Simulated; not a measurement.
# Neighbours in TlSe, shell by shell

TlSe (space group Pm3̄m, No. 221); a = 3.652 Å. Cell and atoms were relaxed with PBEsol.

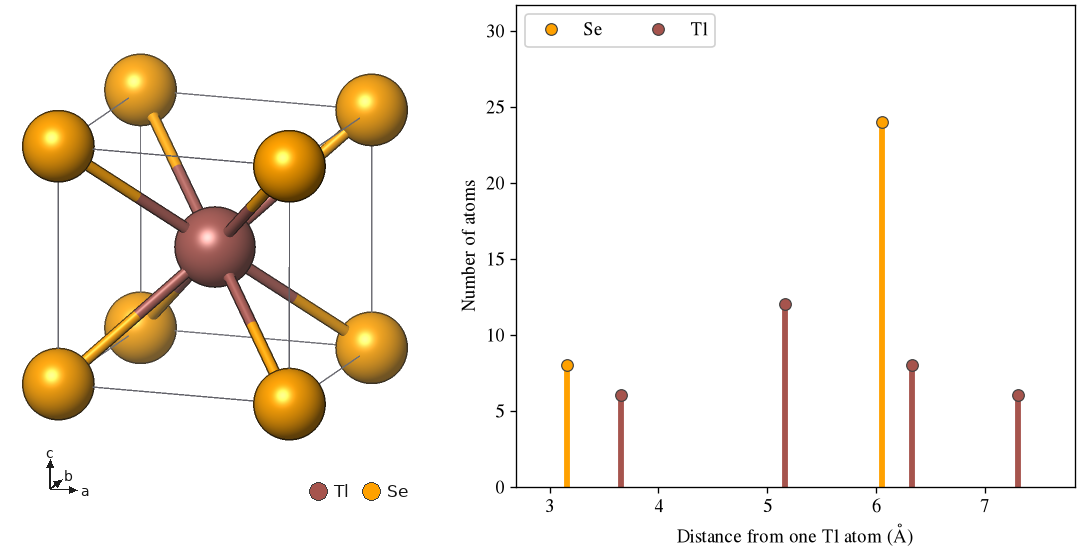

Counting outward from one Tl, the atoms come in shells: 8 Se at 3.16 Å, 6 Tl at 3.65 Å, 12 Tl at 5.17 Å and 24 Se at 6.06 Å. A pair distribution function has its peaks at these distances, each broadened by the atoms' motion. The nearest other Tl atoms lie 3.65 Å away, 1.15 times as far as the first shell.

| distance (Å) | element | atoms |
| --- | --- | --- |
| 3.163 | Se | 8 |
| 3.652 | Tl | 6 |
| 5.165 | Tl | 12 |
| 6.057 | Se | 24 |
| 6.326 | Tl | 8 |
| 7.305 | Tl | 6 |

The structure is taken as given: this run doesn't tell whether it is the form that the compound takes at room conditions.

The run (cell relaxation, PBEsol, TlSe, 2 atoms, k-mesh 12×12×12, cutoff 420 eV) took 7.6 s on 4 threads of Arm Neoverse V1, shared host.
